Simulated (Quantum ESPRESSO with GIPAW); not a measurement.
# K₂CO₃: ¹³C shift tensor and powder pattern

K₂CO₃ in the monoclinic space group C2/c. GIPAW with PBE, as programmed for Quantum ESPRESSO, gave the shielding tensors, with the atoms as given. A straight line, fitted to 5 measured shifts of other solids with a scatter of 1.3 ppm, turns shielding into shift; the zero is tetramethylsilane. The plot shows what the C site would give in a powder that doesn't spin, from the shielding tensor alone; couplings to other nuclei are left out, and 1.7 ppm of broadening is added. The tensor is scaled by the slope of the line, as the shift is.

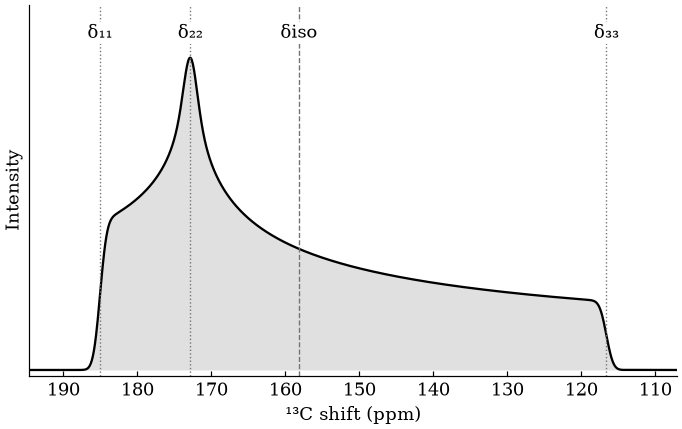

Each C atom has three O at 1.25 to 1.30 Å. The pattern's two ends give δ₁₁ = 185.1 ppm and δ₃₃ = 116.6 ppm, its peak δ₂₂ = 172.8 ppm. The span is 68.5 ppm and the skew 0.64. Fast spinning at the magic angle would gather all this into one line at the mean, 158.2 ppm. The most shielded direction (δ₃₃) stands at right angles to the plane of the three O neighbours.

Unless a measurement is named, the values are calculated.

Wall times in the study that this comes from, which may hold more runs than are used here (PBE, K2CO3, 12 atoms, k-mesh 3×3×2, cutoff 55 Ry), all on 4 MPI ranks of Arm Neoverse V2, shared host:

| program | run | wall time |
| --- | --- | --- |
| Quantum ESPRESSO's pw.x | SCF | 75 s |
| Quantum ESPRESSO's gipaw.x | NMR shieldings | 11 min |

Each time is that of one step. Some steps read the files of earlier runs, which need not all be listed here.

[This study's Quantum ESPRESSO runs used a patched development version (8.0dev).]
